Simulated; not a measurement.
# GdIn: exchange against distance

GdIn (space group P4/mmm, No. 123), a = 3.830 Å and c = 3.640 Å. The couplings belong to the antiferromagnetic state, computed with PBEsol+U (a plane-wave cutoff of 420 eV and 10 × 5 × 10 k-points for the magnetic cell of 4 atoms), with U = 6 eV on Gd f; the moments are 7.29 μB on Gd, counted near the atoms alone. They come from small turns of the moments, whose directions were held while everything else could respond. J is defined by E = −Σ J(ij) e(i)·e(j), with unit vectors along the moments and each pair counted twice, so positive values favour parallel moments.

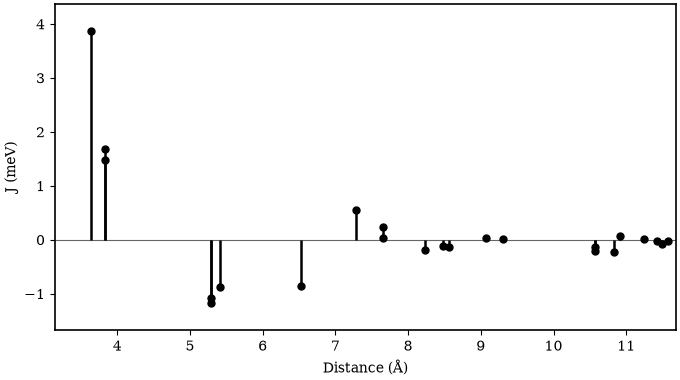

Pairs Gd–Gd at 3.64 Å (2 neighbours) have the strongest coupling: 3.86 meV, which favours parallel moments. No pair farther apart than 7.28 Å has more than a tenth of the largest coupling. Not all pairs are satisfied: 29 % of the summed |J| works against the order that the crystal takes in this run. As a check, the couplings were set against total energies of other collinear orders: the costliest of the five lies 37.7 meV a magnetic atom above this state in self-consistent runs, and 34.0 meV by the couplings. Whether the real crystal orders in this way isn't compared here.

Wall times of the underlying runs (PBEsol+U, spin-polarised, GdIn, cutoff 420 eV), all on 4 threads of Arm Neoverse V1, shared host:

| run | atoms | k-mesh | runs | wall time |
| --- | --- | --- | --- | --- |
| SCF | 2 | 10×10×10 | 1 | 11 s |
| SCF | 4 | 5×10×10 | 2 | 9.2 to 9.6 s each |
| SCF | 4 | 10×5×10 | 1 | 18 s |
| SCF | 4 | 10×10×5 | 1 | 7.5 s |
| SCF, exchange couplings and bands, from a saved state | 4 | 10×5×10 | 1 | 17 min |

Each time is that of one step. Some steps read the files of earlier runs, which need not all be listed here.
